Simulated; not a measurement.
# Neighbours in K₂PtC₂, shell by shell

K₂PtC₂ in the trigonal space group P3̄m1, with a = 5.099 Å and c = 5.191 Å. The picture shows the structure after relaxing cell and atoms with PBEsol.

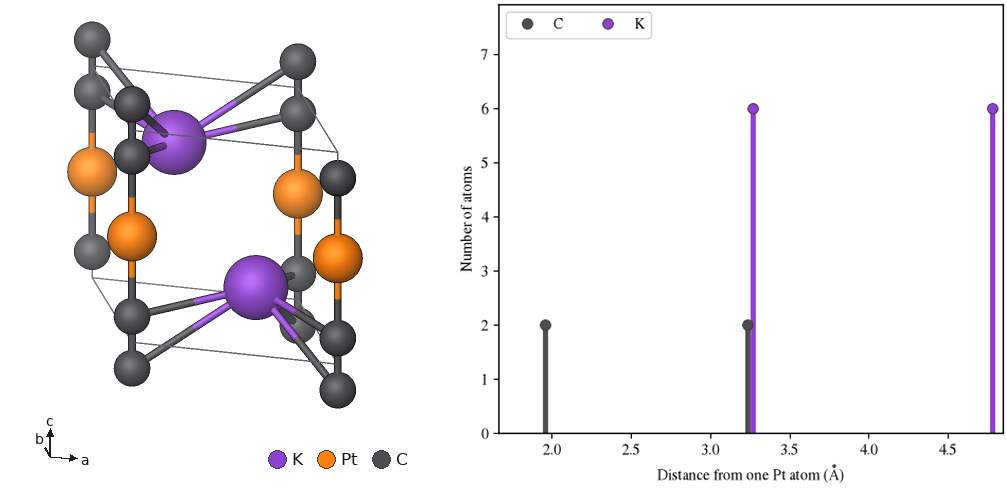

Counting outward from one Pt, the atoms come in shells: 2 C at 1.96 Å, 2 C at 3.23 Å, 6 K at 3.27 Å and 6 K at 4.78 Å. A pair distribution function has its peaks at these distances, each broadened by the atoms' motion.

| distance (Å) | element | atoms |
| --- | --- | --- |
| 1.959 | C | 2 |
| 3.232 | C | 2 |
| 3.271 | K | 6 |
| 4.780 | K | 6 |

The run says nothing on whether this crystal structure is the stable one.

Run time: 8.4 s on 2 threads of Arm Neoverse V2, shared host (cell relaxation, PBEsol, K2PtC2, 5 atoms, k-mesh 6×6×6, cutoff 420 eV).
